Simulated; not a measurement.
# Atoms in MgI₂

MgI₂, trigonal, space group P3̄m1 (No. 164), a = 4.186 Å and c = 7.174 Å. Cell and atoms were relaxed with r²SCAN.

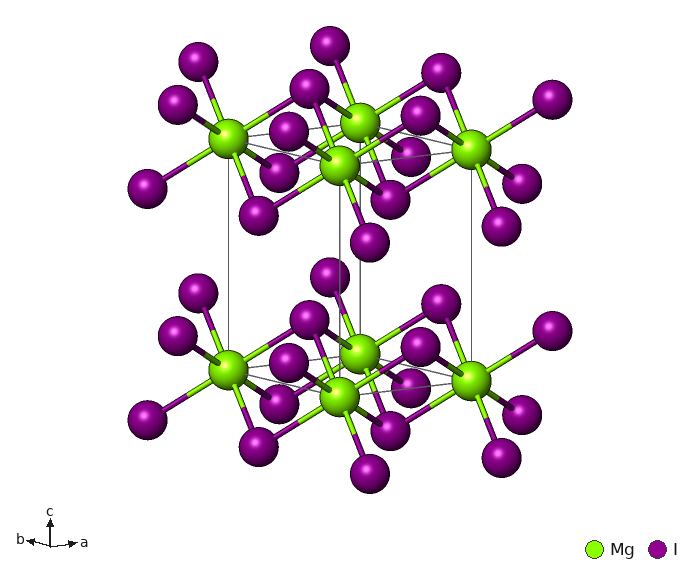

The frame is the conventional cell. Atoms beyond the cell are drawn where they complete the neighbours of those inside.

Each Mg has six I neighbours, 2.93 Å away, at the corners of an octahedron. The MgI₆ octahedra share edges with one another. Each I is bound to three Mg. The bonds drawn link the atoms into layers; none run from one layer to the next.

The conventional cell holds 1 formula unit in 108.9 Å³, which makes a density of 4.24 g/cm³.

Measured cost: 47 s on 1 thread of Arm Neoverse V1, shared host (cell relaxation, r2SCAN, MgI2, 3 atoms, k-mesh 7×7×4, cutoff 500 eV).
